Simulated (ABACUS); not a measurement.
## Run report: Ir, band-structure run

System: Ir (Fm-3m, 1 atom in the cell).
Method: Kohn-Sham DFT of a periodic cell, TPSS, SG15 ONCV 1.2 PBE, no spin polarisation (ABACUS 3.10.1).

The structure derives from an entry of the Crystallography Open Database. It belongs to a series of runs on one base structure; here: bands on the converged density.

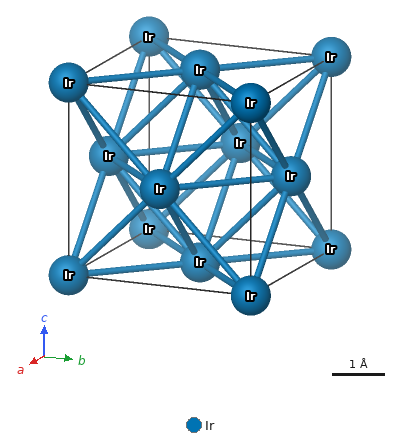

Fig. 1: The input geometry (ball-and-stick view of the cell 4 times as large as that of the calculation, set on its symmetry axes, seen slightly off an axis). Near neighbours in the crystal (not all of them lie inside the picture): Ir has 12 Ir at 2.71 Å.

**Input**
```
INPUT_PARAMETERS
suffix              Ir
calculation         nscf
basis_type          pw
pseudo_dir          ./
symmetry            -1
dft_functional      MGGA_X_TPSS+MGGA_C_TPSS
ecutwfc             79.0
pseudo_rcut         10
nspin               1
nbands              19
ks_solver           dav
smearing_method     fd
smearing_sigma      0.00367493
scf_thr             1e-08
scf_nmax            100
mixing_type         broyden
mixing_beta         0.7
mixing_tau          1
init_chg            file
pw_diag_thr         1e-07
out_band            1
kpar                4
```

**File STRU**
```
ATOMIC_SPECIES
Ir 192.2170 Ir_ONCV_PBE-1.2.upf

LATTICE_CONSTANT
1.8897261246

LATTICE_VECTORS
0.0000000000 1.9156000000 1.9156000000
1.9156000000 0.0000000000 1.9156000000
1.9156000000 1.9156000000 0.0000000000

ATOMIC_POSITIONS
Direct

Ir
0.0
1
0.0000000000 0.0000000000 0.0000000000 1 1 1
```

**File KPT**
```
K_POINTS
12
Line
0.00000000 0.00000000 0.00000000 10 // G
0.50000000 0.00000000 0.50000000 10 // X
0.50000000 0.25000000 0.75000000 10 // W
0.37500000 0.37500000 0.75000000 10 // K
0.00000000 0.00000000 0.00000000 10 // G
0.50000000 0.50000000 0.50000000 10 // L
0.62500000 0.25000000 0.62500000 10 // U
0.50000000 0.25000000 0.75000000 10 // W
0.50000000 0.50000000 0.50000000 10 // L
0.37500000 0.37500000 0.75000000 1 // K
0.62500000 0.25000000 0.62500000 10 // U
0.50000000 0.00000000 0.50000000 1 // X
```

Machine: 4 threads of Intel Xeon (Sapphire Rapids), 16 GiB of memory available, shared host.

Launch command:
```bash
OMP_NUM_THREADS=1 mpirun -np 4 abacus > log
```

**The program's output**
```
ABACUS v3.10.1

               Atomic-orbital Based Ab-initio Computation at UStc

 ------------------------------------------------------------------------------------

 READING GENERAL INFORMATION
                           global_out_dir = OUT.Ir/
                           global_in_card = INPUT
                               pseudo_dir = ./
                              orbital_dir =
                                    DSIZE = 4
                                    GSIZE = 1

 READING UNITCELL INFORMATION
                                    ntype = 1
                  lattice constant (Bohr) = 1.88973
              lattice constant (Angstrom) = 1

 READING ATOM TYPE 1
                               atom label = Ir
                      L=0, number of zeta = 1
                      L=1, number of zeta = 1
                      L=2, number of zeta = 1
             number of atom for this type = 1

                        TOTAL ATOM NUMBER = 1
DIRECT COORDINATES
    atom                   x                   y                   z     mag                  vx                  vy                  vz
taud_Ir1            0.0000000000        0.0000000000        0.0000000000  0.0000        0.0000000000        0.0000000000        0.0000000000

                          Volume (Bohr^3) = 94.8727
                             Volume (A^3) = 14.0587

 Lattice vectors: (Cartesian coordinate: in unit of a_0)
                   +0             +1.9156             +1.9156
              +1.9156                  +0             +1.9156
              +1.9156             +1.9156                  +0
 Reciprocal vectors: (Cartesian coordinate: in unit of 2 pi/a_0)
            -0.261015           +0.261015           +0.261015
            +0.261015           -0.261015           +0.261015
            +0.261015           +0.261015           -0.261015
 The esolver type has been set to : ksdft_pw

                PAO radial cut off (Bohr) = 10

 Read in pseudopotential file is Ir_ONCV_PBE-1.2.upf
                     pseudopotential type = NC
          exchange-correlation functional = PBE
                 nonlocal core correction = 0
                        valence electrons = 17
                                     lmax = 3
                           number of zeta = 0
                     number of projectors = 8
                           L of projector = 0
                           L of projector = 0
                           L of projector = 1
                           L of projector = 1
                           L of projector = 2
                           L of projector = 2
                           L of projector = 3
                           L of projector = 3
 XC functional updated to : MGGA_X_TPSS+MGGA_C_TPSS
          exchange-correlation functional = MGGA_X_TPSS+MGGA_C_TPSS
     initial pseudo atomic orbital number = 0

 SETUP THE ELECTRONS NUMBER
            electron number of element Ir = 17
      total electron number of element Ir = 17
            AUTOSET number of electrons:  = 17
                           occupied bands = 9
                                   NBANDS = 19
                                   NLOCAL = 9

%%%%%%%%%%%%%%%%%%%%%%%%%%%%%%%%%%%%%%%%%%%%%%%%%%%%%%%%%%%%%%%%%%%%%%%%%%%%%%%%%%%%%%%%%%%%%%%%%%%%%%%%%%
 Warning: the number of valence electrons in pseudopotential > 9 for Ir: [Xe] 4f14 5d7 6s2
 Pseudopotentials with additional electrons can yield (more) accurate outcomes, but may be less efficient.
 If you're confident that your chosen pseudopotential is appropriate, you can safely ignore this warning.
%%%%%%%%%%%%%%%%%%%%%%%%%%%%%%%%%%%%%%%%%%%%%%%%%%%%%%%%%%%%%%%%%%%%%%%%%%%%%%%%%%%%%%%%%%%%%%%%%%%%%%%%%%

 SETUP THE PLANE WAVE BASIS
 energy cutoff for charge/potential (unit:Ry) = 316
            fft grid for charge/potential = [ 30, 30, 30 ]
                        fft grid division = [ 1, 1, 1 ]
        big fft grid for charge/potential = [ 30, 30, 30 ]
                                     nbxx = 27000
                                     nrxx = 27000

 SETUP PLANE WAVES FOR CHARGE/POTENTIAL
                    number of plane waves = 9089
                         number of sticks = 583

 PARALLEL PW FOR CHARGE/POTENTIAL
     PROC   COLUMNS(POT)             PW
        1            583           9089
 --------------- sum -------------------
        1            583           9089
                            number of |g| = 142
                                  max |g| = 28.5459
                                  min |g| = 0

----------- Double Check Mixing Parameters Begin ------------
mixing_type: broyden
mixing_beta: 0.7
mixing_gg0: 1
mixing_gg0_min: 0.1
mixing_ndim: 8
----------- Double Check Mixing Parameters End ------------

 SETUP K-POINTS
                                    nspin = 1
                                   nkstot = 102
K-POINTS DIRECT COORDINATES
 KPOINTS    DIRECT_X    DIRECT_Y    DIRECT_Z  WEIGHT
       1  0.00000000  0.00000000  0.00000000  1.0000
       2  0.05000000  0.00000000  0.05000000  1.0000
       3  0.10000000  0.00000000  0.10000000  1.0000
       4  0.15000000  0.00000000  0.15000000  1.0000
       5  0.20000000  0.00000000  0.20000000  1.0000
       6  0.25000000  0.00000000  0.25000000  1.0000
       7  0.30000000  0.00000000  0.30000000  1.0000
       8  0.35000000  0.00000000  0.35000000  1.0000
       9  0.40000000  0.00000000  0.40000000  1.0000
      10  0.45000000  0.00000000  0.45000000  1.0000
      11  0.50000000  0.00000000  0.50000000  1.0000
      12  0.50000000  0.02500000  0.52500000  1.0000
      13  0.50000000  0.05000000  0.55000000  1.0000
      14  0.50000000  0.07500000  0.57500000  1.0000
      15  0.50000000  0.10000000  0.60000000  1.0000
      16  0.50000000  0.12500000  0.62500000  1.0000
      17  0.50000000  0.15000000  0.65000000  1.0000
      18  0.50000000  0.17500000  0.67500000  1.0000
      19  0.50000000  0.20000000  0.70000000  1.0000
      20  0.50000000  0.22500000  0.72500000  1.0000
      21  0.50000000  0.25000000  0.75000000  1.0000
      22  0.48750000  0.26250000  0.75000000  1.0000
      23  0.47500000  0.27500000  0.75000000  1.0000
      24  0.46250000  0.28750000  0.75000000  1.0000
      25  0.45000000  0.30000000  0.75000000  1.0000
      26  0.43750000  0.31250000  0.75000000  1.0000
      27  0.42500000  0.32500000  0.75000000  1.0000
      28  0.41250000  0.33750000  0.75000000  1.0000
      29  0.40000000  0.35000000  0.75000000  1.0000
      30  0.38750000  0.36250000  0.75000000  1.0000
[... 72 further k points ...]

           k-point number in this process = 26
       minimum distributed K point number = 25

[... K-POINTS CARTESIAN COORDINATES: 26 rows ...]

[... K-POINTS DIRECT COORDINATES: 26 rows ...]

 SETUP PLANE WAVES FOR WAVE FUNCTIONS
     energy cutoff for wavefunc (unit:Ry) = 79
              fft grid for wave functions = [ 30, 30, 30 ]
                    number of plane waves = 1471
                         number of sticks = 169

 PARALLEL PW FOR WAVE FUNCTIONS
     PROC   COLUMNS(POT)             PW
        1            169           1471
 --------------- sum -------------------
        1            169           1471

 SETUP NONLOCAL PSEUDOPOTENTIALS IN PLANE WAVE BASIS
 Ir non-local projectors:
 projector 1 L=0
 projector 2 L=0
 projector 3 L=1
 projector 4 L=1
 projector 5 L=2
 projector 6 L=2
 projector 7 L=3
 projector 8 L=3
      TOTAL NUMBER OF NONLOCAL PROJECTORS = 32

 Init Non-Local PseudoPotential table :
 Init Non-Local-Pseudopotential done.

                                     npwx = 1139

 -------------------------------------------
 NONSELF-CONSISTENT
 -------------------------------------------
                                 init_chg = file
 try to read charge from file
 Read in the charge density: OUT.Ir//Ir-CHARGE-DENSITY.restart
 try to read kinetic energy density from file
 Read in the kinetic energy density: OUT.Ir//Ir-TAU-DENSITY.restart

 PW ALGORITHM --------------- ION=   1  ELEC=   1--------------------------------
 k(1/102) Iter steps (avg)=15 threshold=1e-07
 k(2/102) Iter steps (avg)=15 threshold=1e-07
 k(3/102) Iter steps (avg)=12 threshold=1e-07
 k(4/102) Iter steps (avg)=17 threshold=1e-07
 k(5/102) Iter steps (avg)=21 threshold=1e-07
 k(6/102) Iter steps (avg)=17 threshold=1e-07
 k(7/102) Iter steps (avg)=14 threshold=1e-07
 k(8/102) Iter steps (avg)=20 threshold=1e-07
 k(9/102) Iter steps (avg)=19 threshold=1e-07
 k(10/102) Iter steps (avg)=18 threshold=1e-07
 k(11/102) Iter steps (avg)=18 threshold=1e-07
 k(12/102) Iter steps (avg)=19 threshold=1e-07
 k(13/102) Iter steps (avg)=21 threshold=1e-07
 k(14/102) Iter steps (avg)=23 threshold=1e-07
 k(15/102) Iter steps (avg)=22 threshold=1e-07
 k(16/102) Iter steps (avg)=22 threshold=1e-07
 k(17/102) Iter steps (avg)=23 threshold=1e-07
 k(18/102) Iter steps (avg)=22 threshold=1e-07
 k(19/102) Iter steps (avg)=21 threshold=1e-07
 k(20/102) Iter steps (avg)=20 threshold=1e-07
 k(21/102) Iter steps (avg)=20 threshold=1e-07
 k(22/102) Iter steps (avg)=19 threshold=1e-07
 k(23/102) Iter steps (avg)=19 threshold=1e-07
 k(24/102) Iter steps (avg)=20 threshold=1e-07
 k(25/102) Iter steps (avg)=20 threshold=1e-07
 k(26/102) Iter steps (avg)=18 threshold=1e-07
[... levels at 26 k points of this process ...]

 Density error is 0.00000000000
                          Error Threshold = 1.00000000000e-07
----------------------------------------------------------
     Energy           Rydberg                 eV
----------------------------------------------------------
 E_KohnSham     -212.2955604291      -2888.4292819394
 E_KS(sigma->0) -212.2948759125      -2888.4199686124
 E_Harris       -212.2955604291      -2888.4292819394
 E_band         -6.0860547685        -82.8050231915
 E_one_elec     -38.1451042647       -518.9907688038
 E_Hartree      29.8855842841        406.6142343233
 E_xc           -21.0180949735       -285.9658527443
 E_Ewald        -183.0165764418      -2490.0682680607
 E_entropy(-TS) -0.0013690333        -0.0186266538
 E_descf        0.0000000000         0.0000000000
 E_exx          0.0000000000         0.0000000000
 E_Fermi        1.9581250838         26.6416585370
----------------------------------------------------------

 charge density convergence is achieved
 final etot is -2888.4292819 eV
 EFERMI = 26.641658537 eV

 STATE ENERGY(eV) AND OCCUPATIONS    NSPIN == 1
 1/26 kpoint (Cartesian) = 0.0000 0.0000 0.0000 (1139 pws)
       1       -67.4454      0.0196078
       2       -23.8095      0.0196078
       3       -23.8095      0.0196078
       4       -23.8095      0.0196078
       5        14.7781      0.0196078
       6        22.0702      0.0196078
       7        22.0702      0.0196078
       8        22.0702      0.0196078
       9        24.7327      0.0196078
      10        24.7327      0.0196078
      11        39.4630        0.00000
      12        45.0915        0.00000
      13        45.0915        0.00000
      14        45.0915        0.00000
      15        50.2868        0.00000
      16        59.9512        0.00000
      17        59.9512        0.00000
      18        59.9512        0.00000
      19        63.4296        0.00000

 2/26 kpoint (Cartesian) = 0.0000 0.026101 0.0000 (1119 pws)
       1       -67.4432      0.0196078
       2       -23.8293      0.0196078
       3       -23.8169      0.0196078
       4       -23.8169      0.0196078
       5        14.9288      0.0196078
       6        21.9512      0.0196078
       7        22.1548      0.0196078
       8        22.1548      0.0196078
       9        24.5965      0.0196078
      10        24.7770      0.0196078
      11        39.7294        0.00000
      12        44.6575        0.00000
      13        45.1734        0.00000
      14        45.1734        0.00000
      15        51.2329        0.00000
      16        58.4598        0.00000
      17        58.4598        0.00000
      18        60.0038        0.00000
      19        61.9615        0.00000

 3/26 kpoint (Cartesian) = 0.0000 0.052203 0.0000 (1139 pws)
       1       -67.4368      0.0196078
       2       -23.8866      0.0196078
       3       -23.8383      0.0196078
       4       -23.8383      0.0196078
       5        15.3698      0.0196078
       6        21.6210      0.0196078
       7        22.4071      0.0196078
       8        22.4071      0.0196078
       9        24.2169      0.0196078
      10        24.9073      0.0196078
      11        40.4972        0.00000
      12        43.9333        0.00000
      13        45.3686        0.00000
      14        45.3686        0.00000
      15        53.4607        0.00000
      16        56.1154        0.00000
      17        56.1154        0.00000
      18        59.0166        0.00000
      19        60.1614        0.00000

 4/26 kpoint (Cartesian) = 0.0000 0.078304 0.0000 (1138 pws)
       1       -67.4268      0.0196078
       2       -23.9747      0.0196078
       3       -23.8716      0.0196078
       4       -23.8716      0.0196078
       5        16.0623      0.0196078
       6        21.1451      0.0196078
       7        22.8221      0.0196078
       8        22.8221      0.0196078
       9        23.6813      0.0196078
      10        25.1149      0.0196078
      11        41.6855        0.00000
      12        43.4432        0.00000
      13        45.4831        0.00000
      14        45.4831        0.00000
      15        54.0706        0.00000
      16        54.0706        0.00000
      17        55.6384        0.00000
      18        56.4323        0.00000
      19        60.4235        0.00000

 5/26 kpoint (Cartesian) = 0.0000 0.10441 0.0000 (1130 pws)
       1       -67.4142      0.0196078
       2       -24.0835      0.0196078
       3       -23.9134      0.0196078
       4       -23.9134      0.0196078
       5        16.9193      0.0196078
       6        20.5991      0.0196078
       7        23.1431      0.0196078
       8        23.3906      0.0196078
       9        23.3906      0.0196078
      10        25.3856      0.0196078
      11        43.1894        0.00000
      12        43.2914        0.00000
      13        45.1121        0.00000
      14        45.1121        0.00000
      15        52.3679        0.00000
      16        52.9050        0.00000
      17        52.9050        0.00000
      18        59.6578        0.00000
      19        60.7905        0.00000

 6/26 kpoint (Cartesian) = 0.0000 0.13051 0.0000 (1118 pws)
       1       -67.4002      0.0196078
       2       -24.2015      0.0196078
       3       -23.9595      0.0196078
       4       -23.9595      0.0196078
       5        17.7542      0.0196078
       6        20.0494      0.0196078
       7        22.8535      0.0196078
       8        24.0960      0.0196078
       9        24.0960      0.0196078
      10        25.6983      0.0196078
      11        43.3902        0.00000
      12        43.9577        0.00000
      13        43.9577        0.00000
      14        44.8940        0.00000
      15        49.2046        0.00000
      16        52.9868        0.00000
      17        52.9868        0.00000
      18        59.4421        0.00000
      19        61.2665        0.00000

[... levels at 20 further k points ...]

 --------------------------------------------
 !FINAL_ETOT_IS -2888.429281939360 eV
 --------------------------------------------

 Output bands in file: OUT.Ir/BANDS_1.dat
```

**Standard output**
```
ABACUS v3.10.1

               Atomic-orbital Based Ab-initio Computation at UStc

 dft_functional readin is: MGGA_X_TPSS+MGGA_C_TPSS
 dft_functional in pseudopot file is: PBE
 Please make sure this is what you need

%%%%%%%%%%%%%%%%%%%%%%%%%%%%%%%%%%%%%%%%%%%%%%%%%%%%%%%%%%%%%%%%%%%%%%%%%%%%%%%%%%%%%%%%%%%%%%%%%%%%%%%%%
 Warning: the number of valence electrons in pseudopotential > 9 for Ir: [Xe] 4f14 5d7 6s2
 Pseudopotentials with additional electrons can yield (more) accurate outcomes, but may be less efficient.
 If you're confident that your chosen pseudopotential is appropriate, you can safely ignore this warning.
%%%%%%%%%%%%%%%%%%%%%%%%%%%%%%%%%%%%%%%%%%%%%%%%%%%%%%%%%%%%%%%%%%%%%%%%%%%%%%%%%%%%%%%%%%%%%%%%%%%%%%%%%

 UNIFORM GRID DIM        : 30 * 30 * 30
 UNIFORM GRID DIM(BIG)   : 30 * 30 * 30
func,idMGGA_X_TPSS 202
func,idMGGA_C_TPSS 231
 ---------------------------------------------------------
 ---------------------------------------------------------
 SPIN    KPOINTS         PROCESSORS  THREADS
 1       102             4           4
 ---------------------------------------------------------
 Use plane wave basis
 ---------------------------------------------------------
 ELEMENT NATOM       XC
 Ir      1
 ---------------------------------------------------------
 Initial plane wave basis and FFT box
 ---------------------------------------------------------
 -------------------------------------------
 NONSELF-CONSISTENT :
 -------------------------------------------
 START CHARGE      : file
 ITER       ETOT/eV          EDIFF/eV         DRHO         DKIN     TIME/s
 DA1     -2.88842928e+03   0.00000000e+00   0.0000e+00   0.0000e+00  13.51
```

**Results in brief**

```csv
quantity,value
outcome,converged
space group (tolerance 0.01 Å),Fm-3m (225)
electrons treated,17
Fermi energy of the self-consistent step,26.031 eV
wall time,14 s (CPU time 55 s)
peak memory,0.36 GiB
```

**Remarks**

Spin–orbit coupling is left out, which matters for Ir.
